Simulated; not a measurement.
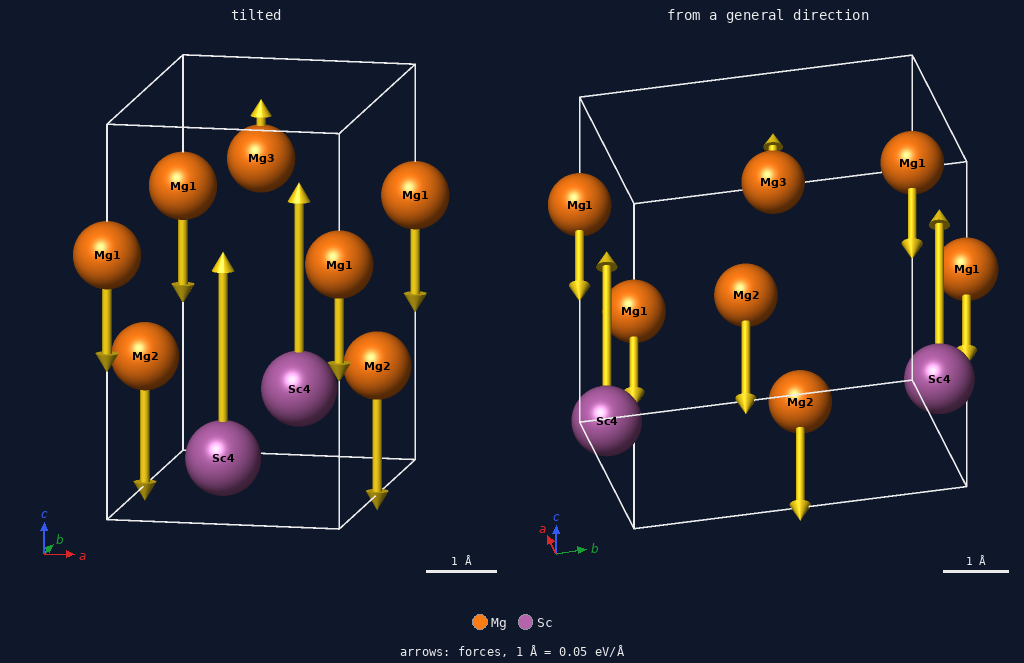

The image is a spheres-only drawing of a crystal, viewed slightly off an axis and from a general direction. One simulation cell is framed, with atoms on its boundary repeated. The arrows are the computed forces on the atoms.

System: Mg3Sc. All computed values are from the program, DFT PBE, scalar-relativistic, plane waves, PAW. Settings: plane waves up to 420 eV, k-grid 12×8×8, Gaussian smearing of 0.1 eV, no spin polarisation.

Judging by the arrows, is the geometry relaxed?

No. The atoms still feel forces of up to about 0.13 eV/Å, above a usual threshold of 0.01 to 0.03 eV/Å.

Which atom is furthest from force balance?

Sc4, about 0.13 eV/Å.

Its origin is a structure listed in the Materials Project, with elements exchanged, so it need not be a known form of the compound. The cell was then strained or its atoms displaced on purpose. The program was used for an electronic-structure calculation on it.

Timing: the PBE single point behind this (4 atoms in its input) took 29 s of wall time on one thread (processor not recorded). The program was a development build.
